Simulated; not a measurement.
# LiMnO₂: which moments are parallel?

LiMnO₂ in the tetragonal space group I4₁md. Collinear spins, LDA+U. Arrows show the moments; their direction in space is only a way to draw them. Other atoms are drawn small. Thin lines mark a cell that repeats in the calculation.

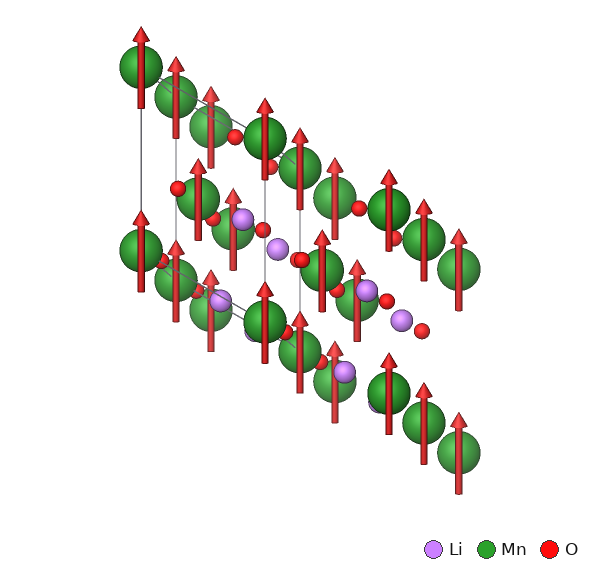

The Mn atoms carry 3.56 μB each, as the program attributes them to the atoms. All Mn moments point the same way: the order is ferromagnetic. Whether this order is the lowest in energy takes runs of other orders to tell.

The run (SCF, LDA+U, spin-polarised, LiMnO2, 8 atoms, k-mesh 10×10×10, cutoff 420 eV) took 26 s on 4 threads of Arm Neoverse V1, shared host.
